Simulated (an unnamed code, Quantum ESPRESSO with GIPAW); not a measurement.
# ³⁵Cl MAS NMR of Na₃YCl₆ at two fields

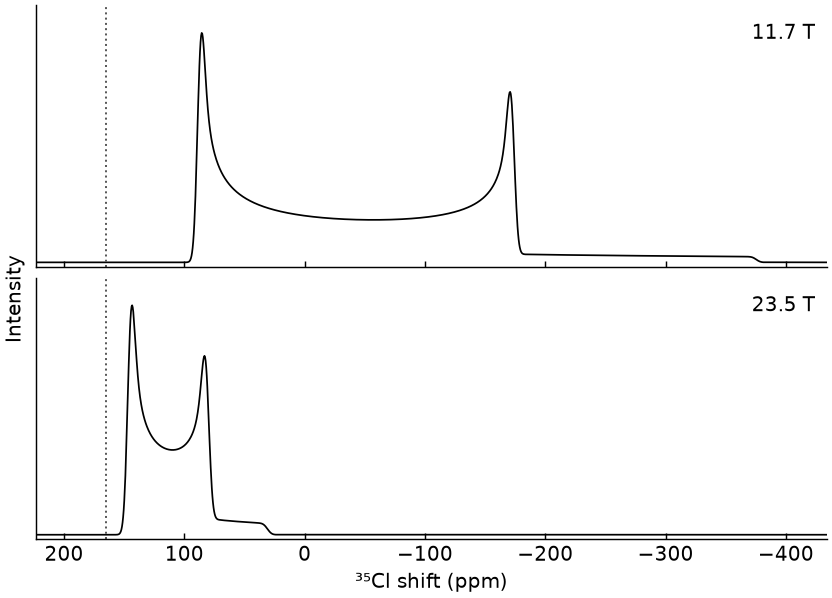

Na₃YCl₆ in the cubic space group Fm3̄m. GIPAW with PBEsol, as programmed for Quantum ESPRESSO, gave the shielding tensors, after atoms and cell had been relaxed. The field gradients at the nuclei come from a PBEsol calculation by the unnamed code on the same atoms. A straight line, fitted to 5 measured shifts of other solids with a scatter of 4.3 ppm, turns shielding into shift; the zero is Cl⁻ in water. ³⁵Cl has spin 3/2. Drawn is its central transition under fast spinning, to second order in the quadrupolar coupling, with 6.5 ppm of broadening; dotted lines mark the isotropic shift.

| site | neighbours | atoms in the computed cell | shift (ppm) | C_Q (MHz) | η |
| --- | --- | --- | --- | --- | --- |
| Cl | one Y and five Na at 2.58 to 3.70 Å | 6 | 164.7 | 4.54 | 0.00 |

One site gives one such line: its steps and horns come from crystallites in all orientations, not from several sites. The second-order effect pulls the line to the right of its isotropic position, the centre of gravity of Cl by 216.0 ppm at 11.7 T and by 53.6 ppm at 23.5 T. In ppm it falls with the square of the field, so the width shrinks by the same factor, 4.0. NMR of Na₃YCl₆ has been measured on another structure (P2₁/c).

Wall times in the study that this comes from, which may hold more runs than are used here (PBEsol, Na3YCl6, 10 atoms, k-mesh 3×3×3), on shared hosts:

| program | run | cutoff | hardware | wall time |
| --- | --- | --- | --- | --- |
| unnamed code | SCF and fields at the nuclei | 420 eV | 4 threads of AMD EPYC 9R45 (Zen 5) | 0.82 s |

Each time is that of one step. Some steps read the files of earlier runs, which need not all be listed here.

[This study's Quantum ESPRESSO runs used a patched development version (8.0dev).]
